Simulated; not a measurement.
# BPO4: a jump into a vacancy on the B sites, part 3 of 4

This session takes BPO4 and sets out to relax the cell and find the energy that an atom of B needs to jump into a neighbouring vacancy.

DFT PBE, scalar-relativistic, plane waves, PAW. The steps go on from the part before.

### 4 The relaxation

input.yaml reads:

```yaml
crystal:
  lattice:
    - [-2.2185880898, 2.2185880898, 3.3523555533]
    - [2.2185880898, -2.2185880898, 3.3523555533]
    - [2.2185880898, 2.2185880898, -3.3523555533]
  atoms:
    - { symbol: B, position: [0.75, 0.25, 0.5] }
    - { symbol: P, position: [0.0, 0.0, 0.0] }
    - { symbol: O, position: [0.3859837077, 0.2592008982, 0.3910749059] }
    - { symbol: O, position: [0.7407991018, 0.1318740077, 0.1267828095] }
    - { symbol: O, position: [0.8681259923, 0.9949088018, 0.6089250941] }
    - { symbol: O, position: [0.0050911982, 0.6140162923, 0.8732171905] }
basis:
  ecutwfc: 420
kpoints:
  mp_grid: { grid: [8, 8, 8] }
hamiltonian:
  xc: pbe
scf:
  occupations: { method: gaussian, width: 0.02 }
output:
  forces: true
  stress: true
  eigenvalues: true
  write_density: true
  write_potential: true
  elf: true
  volumetric_format: npy
relax:
  adjacent_minimum: "off"
  f_tol: 0.005
  max_steps: 80
  cell: { stress_tol: 0.05 }
```

The run is started by

```console
$ dft run input.yaml --threads 4 --pin off --max-ram 9216MiB --backend cpu --events-out ev --progress --plain --runs-dir out
```

The program printed:

```text
Warning: RAYON_NUM_THREADS=4 ignored (pool sized by the plan → 4); use --threads N
Engine: dft, x86_64-unknown-linux-gnu
Pseudopotentials: kind: paw
Pseudopotential: B, paw, valence charge 3, recommended cutoff 420 eV (normal), B.paw
Pseudopotential: P, paw, valence charge 5, recommended cutoff 420 eV (normal), P.paw
Pseudopotential: O, paw, valence charge 6, recommended cutoff 420 eV (normal), O.paw
Functional definition: PBE
  parameter kappa = 0.804
  parameter beta = 0.06672455060314922
  exchange = pbe_x(kappa = kappa, mu = beta*pi^2/3)
  correlation = pbe_c(beta = beta)
Crystal: 6 atoms, lattice volume = 66.003 Å³
Basis set: ecut = 420 eV, 1307 PW (Γ), exchange–correlation on 64×64×64 points (8 copies of the dense FFT grid, shifted against one another)
Bands: 22, of which v1, the nominal top of the filled ones, is band 16 counted from 1 (15 counted from 0)
Symmetry: 4 space group operations
Space group: I-4 (ITA 82), of the structure as read, at distance tolerance 4.0e-5 Å
k-points: 78 of 512 (time reversal used)
Non-local potential: B, projectors of the file, l = 0: 2, l = 1: 2, l = 2: 1
Non-local potential: P, projectors of the file, l = 0: 2, l = 1: 2, l = 2: 2
Non-local potential: O, projectors of the file, l = 0: 2, l = 1: 2, l = 2: 1
PAW form: soft (Blöchl's): semilocal exchange-correlation on the pseudo side does not see the compensation charge
PAW one-centre angular grid: B, 110 points (default); XC on 64 Gauss nodes
PAW one-centre angular grid: P, 110 points (default); XC on 64 Gauss nodes
PAW one-centre angular grid: O, 110 points (default); XC on 64 Gauss nodes
Initial density: superposition of atomic densities (neutral atoms: chi_scale 0, normalization atom), corrected by the library's trained network
Initial wavefunctions: pseudopotential atomic-orbital guess
Functional: x = pbe(κ = 0.804, μ = 0.2195149727645171), c = pbe(β = 0.06672455060314922)
SCF iter   1: F=—  HF=-3185.151405 eV  |F-HF|=—  |Δ(HF+E_count)|=         —  Δρ=1.68e-3  dr2=6.02e-4  ethr=1.77e-3  ⟨swp⟩=7.8  Hψ=10990  notcnv=0
preconditioner: auto → none  [insulator: Δε(μ)=7.256 eV  Ē_g=17.840 eV  σ=0.020 eV  W_gap=1.00  n_scr=14 (ndim 8)  ℏωp=25.9 eV  f_vac=0.154  D(μ)=0.00/eV (n_scr^D=0)  ε∞_Penn≈3.1]
SCF iter   2: F=—  HF=-3185.153747 eV  |F-HF|=—  |Δ(HF+E_count)|=   2.34e-3  Δρ=1.12e-3  dr2=5.00e-4  ethr=1.88e-6  ⟨swp⟩=3.5  Hψ=4635  notcnv=0  defer=130
SCF iter   3: F=—  HF=-3185.153918 eV  |F-HF|=—  |Δ(HF+E_count)|=   1.71e-4  Δρ=5.81e-4  dr2=5.11e-5  ethr=1.56e-6  ⟨swp⟩=2.3  Hψ=2561  notcnv=0  defer=130
SCF iter   4: F=—  HF=-3185.154130 eV  |F-HF|=—  |Δ(HF+E_count)|=   2.12e-4  Δρ=1.25e-4  dr2=1.06e-5  ethr=1.60e-7  ⟨swp⟩=2.0  Hψ=2915  notcnv=0  defer=130
SCF iter   5: F=—  HF=-3185.154131 eV  |F-HF|=—  |Δ(HF+E_count)|=   5.27e-7  Δρ=5.61e-5  dr2=1.41e-6  ethr=3.30e-8  ⟨swp⟩=2.1  Hψ=2440  notcnv=0  defer=130
SCF iter   6: F=—  HF=-3185.154131 eV  |F-HF|=—  |Δ(HF+E_count)|=   1.93e-7  Δρ=2.27e-5  dr2=3.03e-7  ethr=4.40e-9  ⟨swp⟩=2.1  Hψ=2630  notcnv=0  defer=130
SCF iter   7: F=-3185.154131 eV  HF=-3185.154131 eV  |F-HF|=9.78e-10  |Δ(HF+E_count)|=   7.62e-8  Δρ=2.27e-6  dr2=1.65e-9  ethr=3.13e-10  ⟨swp⟩=16.0  Hψ=13366  notcnv=0
SCF 1 converged in 7 iterations: F = -3185.154131 eV  dr2 = 1.65e-9
relax step   1: F+E_penalty+E_count = -3185.15413104 eV  Δ(F+E_penalty+E_count) = +0.000e0 eV  max|allowed force component| = 3.280e-2 eV/Å  Δτ_max = 0.0000 Å  P = +0.135 GPa  Ω = 66.003 Å³  (7 SCF iters, dr2 threshold 1.00e-7 eV, accepted)
Crystal: 6 atoms, lattice volume = 66.029 Å³
Initial density: handed on by an earlier stage of this run
Initial wavefunctions: those handed on with the density
iter 1 solved again at ethr=7.76e-8 eV; its pass at ethr=3.10e-3 eV (dr2=2.48e-5 eV) is discarded
SCF iter   1: F=—  HF=-3185.154098 eV  |F-HF|=—  |Δ(HF+E_count)|=         —  Δρ=1.88e-4  dr2=2.50e-5  ethr=7.76e-8  ⟨swp⟩=2.2  Hψ=9554  notcnv=0
preconditioner: auto → none  [insulator: Δε(μ)=7.257 eV  Ē_g=17.837 eV  σ=0.020 eV  W_gap=1.00  n_scr=14 (ndim 8)  ℏωp=25.9 eV  f_vac=0.153  D(μ)=0.00/eV (n_scr^D=0)  ε∞_Penn≈3.1]
SCF iter   2: F=—  HF=-3185.154094 eV  |F-HF|=—  |Δ(HF+E_count)|=   3.83e-6  Δρ=7.10e-5  dr2=2.54e-6  ethr=7.76e-8  ⟨swp⟩=2.0  Hψ=2640  notcnv=0
SCF iter   3: F=—  HF=-3185.154093 eV  |F-HF|=—  |Δ(HF+E_count)|=   6.50e-7  Δρ=3.22e-5  dr2=1.76e-7  ethr=7.93e-9  ⟨swp⟩=2.0  Hψ=2603  notcnv=0
SCF iter   4: F=-3185.154093 eV  HF=-3185.154093 eV  |F-HF|=8.18e-10  |Δ(HF+E_count)|=   2.86e-8  Δρ=1.10e-5  dr2=2.08e-8  ethr=2.10e-10  ⟨swp⟩=11.5  Hψ=12556  notcnv=0
SCF 2 converged in 4 iterations: F = -3185.154093 eV  dr2 = 2.08e-8
relax step   2: F+E_penalty+E_count = -3185.15409341 eV  Δ(F+E_penalty+E_count) = +3.764e-5 eV  max|allowed force component| = 1.411e-2 eV/Å  Δτ_max = 0.0005 Å  P = +0.049 GPa  Ω = 66.029 Å³  energy of the carried Pulay correction = -1.202e-4 eV  (4 SCF iters, dr2 threshold 6.72e-8 eV, accepted)
Crystal: 6 atoms, lattice volume = 66.033 Å³
iter 1 solved again at ethr=4.30e-8 eV; its pass at ethr=3.10e-3 eV (dr2=1.38e-5 eV) is discarded
SCF iter   1: F=—  HF=-3185.154096 eV  |F-HF|=—  |Δ(HF+E_count)|=         —  Δρ=1.62e-4  dr2=1.44e-5  ethr=4.30e-8  ⟨swp⟩=3.2  Hψ=10393  notcnv=0
preconditioner: auto → none  [insulator: Δε(μ)=7.257 eV  Ē_g=17.836 eV  σ=0.020 eV  W_gap=1.00  n_scr=14 (ndim 8)  ℏωp=25.8 eV  f_vac=0.153  D(μ)=0.00/eV (n_scr^D=0)  ε∞_Penn≈3.1]
SCF iter   2: F=—  HF=-3185.154096 eV  |F-HF|=—  |Δ(HF+E_count)|=   1.06e-7  Δρ=6.12e-5  dr2=1.41e-6  ethr=4.30e-8  ⟨swp⟩=2.0  Hψ=2649  notcnv=0
SCF iter   3: F=—  HF=-3185.154095 eV  |F-HF|=—  |Δ(HF+E_count)|=   8.73e-7  Δρ=3.24e-5  dr2=1.53e-7  ethr=4.42e-9  ⟨swp⟩=2.0  Hψ=2577  notcnv=0
SCF iter   4: F=—  HF=-3185.154095 eV  |F-HF|=—  |Δ(HF+E_count)|=   2.59e-8  Δρ=1.20e-5  dr2=2.62e-8  ethr=4.78e-10  ⟨swp⟩=2.5  Hψ=2842  notcnv=0
SCF iter   5: F=-3185.154095 eV  HF=-3185.154095 eV  |F-HF|=6.53e-10  |Δ(HF+E_count)|=   2.70e-9  Δρ=2.97e-6  dr2=1.11e-9  ethr=3.89e-11  ⟨swp⟩=9.9  Hψ=11427  notcnv=0
SCF 3 converged in 5 iterations: F = -3185.154095 eV  dr2 = 1.11e-9
relax step   3: F+E_penalty+E_count = -3185.15409503 eV  Δ(F+E_penalty+E_count) = -1.620e-6 eV  max|allowed force component| = 3.769e-3 eV/Å  Δτ_max = 0.0006 Å  P = -0.001 GPa  Ω = 66.033 Å³  energy of the carried Pulay correction = -1.419e-4 eV  (5 SCF iters, dr2 threshold 1.24e-8 eV, accepted)
Initial wavefunctions: pseudopotential atomic-orbital guess (no wavefunctions were taken with the density)
iter 1 solved again at ethr=1.56e-6 eV; its pass at ethr=3.10e-3 eV (dr2=4.98e-4 eV) is discarded
SCF iter   1: F=—  HF=-3185.154208 eV  |F-HF|=—  |Δ(HF+E_count)|=         —  Δρ=8.12e-6  dr2=4.82e-9  ethr=1.56e-6  ⟨swp⟩=3.8  Hψ=15572  notcnv=0
eigensolver tolerance schedule: the retry pair's looser diagonalisation over-reported the residual by 103456.60 of it (diagonalisation noise at an unbounded share of the residual, at the tolerance the schedule requests for it); recorded, not acted on — ethr = c·dr2/N_el stays at c = 1.0e-1
preconditioner: auto → none  [insulator: Δε(μ)=7.258 eV  Ē_g=17.837 eV  σ=0.020 eV  W_gap=1.00  n_scr=14 (ndim 8)  ℏωp=25.8 eV  f_vac=0.153  D(μ)=0.00/eV (n_scr^D=0)  ε∞_Penn≈3.1]
SCF iter   2: F=—  HF=-3185.154213 eV  |F-HF|=—  |Δ(HF+E_count)|=   4.62e-6  Δρ=4.39e-6  dr2=2.66e-9  ethr=1.51e-11  ⟨swp⟩=4.5  Hψ=4914  notcnv=0
SCF iter   3: F=—  HF=-3185.154213 eV  |F-HF|=—  |Δ(HF+E_count)|=   1.17e-7  Δρ=2.60e-6  dr2=4.51e-10  ethr=8.31e-12  ⟨swp⟩=2.7  Hψ=2889  notcnv=0
SCF iter   4: F=—  HF=-3185.154213 eV  |F-HF|=—  |Δ(HF+E_count)|=   7.58e-8  Δρ=6.09e-7  dr2=6.55e-11  ethr=1.41e-12  ⟨swp⟩=2.1  Hψ=2771  notcnv=0
SCF iter   5: F=-3185.154213 eV  HF=-3185.154213 eV  |F-HF|=5.46e-12  |Δ(HF+E_count)|=   3.31e-9  Δρ=1.77e-7  dr2=9.87e-12  ethr=1.00e-12  ⟨swp⟩=7.9  Hψ=9220  notcnv=0
SCF 4 converged in 5 iterations: F = -3185.154213 eV  dr2 = 9.87e-12
relax step   4: F+E_penalty+E_count = -3185.15421329 eV  Δ(F+E_penalty+E_count) = -1.183e-4 eV  max|allowed force component| = 3.781e-3 eV/Å  Δτ_max = 0.0000 Å  P = +0.003 GPa  Ω = 66.033 Å³  stress off target by 5.26e-3 GPa  SCF on the basis re-selected at this cell (its energy is not comparable with the rows above)  (5 SCF iters)
basis re-selected at this cell: Δ(F+E_penalty+E_count) = -1.183e-4 eV, ΔP = +0.004 GPa vs the last step (what re-selecting the basis moved, of the pressure what is left beyond the Pulay correction that the steps carried, after the strain that the cell walked since its last selection, with what the two solves' SCF thresholds leave and, on support functions, any second-order correction that the steps lacked; it is no measure of the basis error at this ecutwfc). This SCF's stress stands 5.26e-3 GPa from its target on what of the cell is left free (relax.cell.stress_tol is 5.00e-2 GPa) and its largest allowed force component is 3.78e-3 eV/Å (relax.f_tol is 5.00e-3 eV/Å): within both
SCF converged after 5 iterations
Free energy (F): -3185.154213 eV
Harris-Foulkes:  -3185.154213 eV  (|F-HF|=5.46e-12)
Internal energy: -3185.154213 eV  (E = F + TS)
E sigma→0 (E₀):  -3185.154213 eV
Fermi energy:    6.034929 eV
--- Per-component energies (eV) ---
  E_band       = -155.275173
  E_kinetic    = 837.644723
  E_local      = -2049.819240  (includes V_loc(G=0)·N_el)
  E_nonlocal   = 233.537611
  E_hartree    = 728.698720
  E_xc         = -389.916845
  E_vxc        = -477.113978  (∫ρ·V_xc dr)
  E_paw        = -1283.352580  (= ΣΔE_a)
  E_vpaw       = -156.932027  (= ΣTr[D̂ρ^β])
  E_aug_tail   = 0.010227  (compensation charges beyond the density's cutoff)
  E_ewald      = -1261.956830
  E_smearing   = -0.000000  (= −TS)
  E_closure    = 0.000000  (closes the sum)
  Σ components = -3185.154213   (vs F -3185.154213, Δ=0.00e0)
--- Forces (eV/Å), atoms counted from 1 ---
  atom   1  B     -0.00000000     0.00000000     0.00000000
  atom   2  P      0.00000000    -0.00000000    -0.00000000
  atom   3  O      0.00378137     0.00230832    -0.00037463
  atom   4  O      0.00230832    -0.00378137     0.00037463
  atom   5  O     -0.00378137    -0.00230832    -0.00037463
  atom   6  O     -0.00230832     0.00378137     0.00037463
  max |Σ_I F_I| component: 1.46e-16 eV/Å
--- Stress (GPa, compression-positive) ---
        0.005256       0.000011       0.000000
       -0.000011       0.005256       0.000000
        0.000000       0.000000      -0.001495
  P = ⅓ Tr σ = 0.0030 GPa (0.030 kbar)
--- Band table (eV; the first three rows and the last of 78) ---
  k-point 0: bands = ["-18.5240", "-15.3191", "-15.3191", "-15.1122", "-8.4023", "-4.5191", "-4.5191", "-3.8925", "-0.7468", "0.2491", "0.9413", "1.1949", "1.1949", "1.3239", "2.2631", "2.2631", "9.6637", "10.9227", "12.8452", "12.8452", "13.9671", "16.3008"]
  k-point 1: bands = ["-18.4375", "-15.4811", "-15.3319", "-15.1361", "-8.2034", "-4.6768", "-4.3926", "-3.7562", "-0.8327", "0.3268", "0.7693", "1.0840", "1.1628", "1.3039", "2.2527", "2.2907", "10.0493", "11.0966", "12.5967", "12.8594", "14.0341", "15.9319"]
  k-point 2: bands = ["-18.1904", "-15.8925", "-15.3599", "-15.2013", "-7.6758", "-5.0321", "-4.0576", "-3.5055", "-1.0244", "0.2449", "0.4995", "0.6482", "1.0768", "1.5993", "2.2214", "2.3458", "10.9172", "11.4520", "12.2037", "13.0502", "14.1320", "15.5423"]
  k-point 77: bands = ["-17.5990", "-16.6477", "-15.4134", "-15.4134", "-5.9414", "-5.5201", "-3.6064", "-3.6064", "-0.5079", "-0.1451", "0.1181", "0.1181", "0.3738", "0.5653", "2.4061", "2.4061", "12.0719", "12.0719", "12.1699", "12.2799", "14.9657", "16.0594"]
--- Relaxed structure (3 steps of the walk, 3 accepted, 1 SCFs on fresh bases) ---
  F+E_penalty+E_count = -3185.15421329 eV   max|allowed force component| = 3.781e-3 eV/Å   (the final SCF, on the basis selected at the relaxed cell)
  cell:  # Å, volume = 66.0333 Å³
    - [-2.21860437108104, 2.21860437108104, 3.3538481831754217]
    - [2.21860437108104, -2.21860437108104, 3.3538481831754217]
    - [2.21860437108104, 2.21860437108104, -3.3538481831754217]
  atoms:
    - { symbol: B, position: [0.75, 0.25, 0.49999999999999994] }
    - { symbol: P, position: [2.0362090073377256e-21, 3.0543135110065887e-21, 5.090522518344315e-21] }
    - { symbol: O, position: [0.38578727285281533, 0.25927542625715233, 0.3911350338055004] }
    - { symbol: O, position: [0.7407245737428476, 0.13185960754834808, 0.12651184659566295] }
    - { symbol: O, position: [0.868140392451652, 0.9946522390473149, 0.6088649661944996] }
    - { symbol: O, position: [0.005347760952685021, 0.6142127271471847, 0.873488153404337] }
```

It took 34 s on 4 threads of AMD EPYC, shared host; peak memory 0.56 GiB.

Step by step:

```
step  E - E(step 1) (eV/cell)  largest force component (eV/Å)  pressure (GPa)  volume (Å³)
   1                   0.0000                          0.0328            0.14        66.00
   2                   0.0000                          0.0141            0.05        66.03
   3                   0.0000                          0.0038            0.00        66.03
   4                  -0.0001                          0.0038            0.00        66.03
```

Step 1 is the start. Step 4 repeats the geometry before it on a plane-wave basis chosen anew for that cell, so its energy need not be comparable with the rows above.

Lengths and angles in the start's conventional setting:

|  | before | after | change |
| --- | --- | --- | --- |
| a (Å) | 4.437 | 4.437 | 0.0 % |
| b (Å) | 4.437 | 4.437 | 0.0 % |
| c (Å) | 6.705 | 6.708 | 0.0 % |
| volume (Å³/atom) | 11.00 | 11.01 | 0.0 % |
| shortest distance (Å) | 1.472 | 1.473 | +0.1 % |
| space group (0.01 Å) | I-4 | I-4 | same |

The run keeps the 4 symmetry operations of the start, so it could not have lowered the symmetry.

The maps below are laid out on this run's own conventional cell (a, b, c = 4.437, 4.437, 6.708 Å).

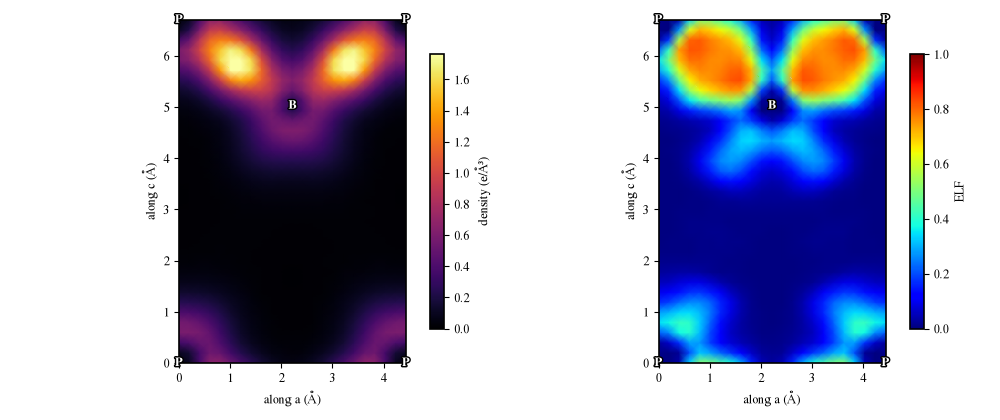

Density (left) and ELF (right) in a lattice plane of the grid's cell (edges 4.44 and 6.71 Å, at 0.000 of the third edge), which holds B and P. Only atoms in the plane are labelled; the density scale stops at 1.76 e/Å³. Both are smooth fields of the valence electrons: close to the nuclei they are not physical.

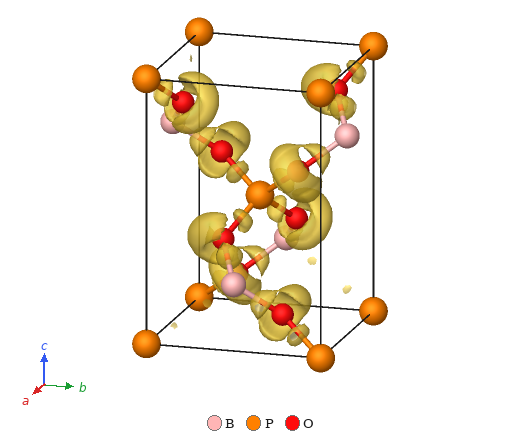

Surface of ELF = 0.82, drawn in one cell.

Maxima of ELF outside the ion cores: 0.88 beside O, off the lines to its neighbours, 0.6 Å from O; 0.88 on the O–B line, 0.7 Å from O.

### 5 Variant: chi_scale 0.1

input.yaml reads:

```yaml
crystal:
  lattice:
    - [-2.2186043711, 2.2186043711, 3.3538481832]
    - [2.2186043711, -2.2186043711, 3.3538481832]
    - [2.2186043711, 2.2186043711, -3.3538481832]
  atoms:
    - { symbol: B, position: [0.75, 0.25, 0.5] }
    - { symbol: P, position: [0.0, 0.0, 0.0] }
    - { symbol: O, position: [0.3857872729, 0.2592754263, 0.3911350338] }
    - { symbol: O, position: [0.7407245737, 0.1318596075, 0.1265118466] }
    - { symbol: O, position: [0.8681403925, 0.994652239, 0.6088649662] }
    - { symbol: O, position: [0.005347761, 0.6142127271, 0.8734881534] }
basis:
  ecutwfc: 420
kpoints:
  mp_grid: { grid: [8, 8, 8] }
hamiltonian:
  xc: pbe
scf:
  occupations: { method: gaussian, width: 0.02 }
  initial_density: { chi_scale: 0.1 }
output:
  forces: true
  eigenvalues: true
  stress: true
```

The run is started by

```console
$ dft run input.yaml --threads 4 --pin off --max-ram 9216MiB --backend cpu --events-out ev --progress --plain --runs-dir out
```

The program printed (excerpt; [...] marks lines left out):

```text
Warning: RAYON_NUM_THREADS=4 ignored (pool sized by the plan → 4); use --threads N
[...]
[... 5 set-up lines as earlier in the session ...]
[...]
Crystal: 6 atoms, lattice volume = 66.033 Å³
[...]
--- Stress (GPa, compression-positive) ---
        0.005199       0.000011       0.000000
       -0.000011       0.005199       0.000000
        0.000000       0.000000      -0.001501
  P = ⅓ Tr σ = 0.0030 GPa (0.030 kbar)
--- Band table (eV; the first three rows and the last of 78) ---
  k-point 0: bands = ["-18.5240", "-15.3191", "-15.3191", "-15.1122", "-8.4023", "-4.5191", "-4.5191", "-3.8925", "-0.7468", "0.2490", "0.9413", "1.1948", "1.1948", "1.3239", "2.2631", "2.2631", "9.6637", "10.9227", "12.8452", "12.8452"]
[...]
```

It took 6.9 s on 4 threads of AMD EPYC, shared host; peak memory 0.48 GiB.

```tsv
run	ending	energy change	pressure (GPa)	gap (eV)	force (eV/Å)	cycles	time
step 4	converged	0	0.0	7.26	0.00	-	34 s
variant	converged	0.0 meV/atom	0.0	7.26	0.00	8	6.9 s
```

The changed start doesn't alter the result here (within 0.5 meV/atom).

### 6 The vacancy and the jump

The supercell lacks one B atom, at fractional position (0.750, 0.250, 0.250), and holds 23 atoms. Atom 2 (B), 4.44 Å away, is to jump into the empty site. The cell is fixed.

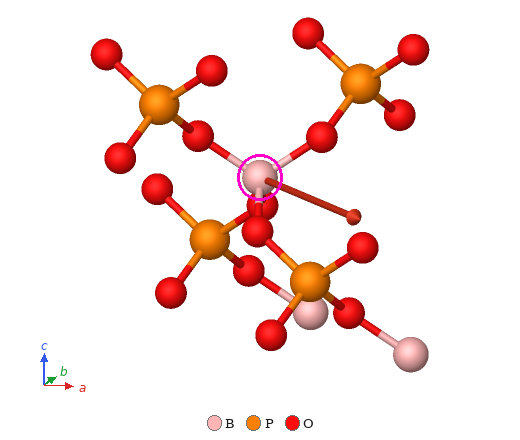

The start: atom 2 is ringed, and the arrow points to the vacancy. Each atom of the cell is drawn once, at one copy chosen for all pictures, so bonds across the cell's faces may be missing.

(Part 3 of 4 ends here.)
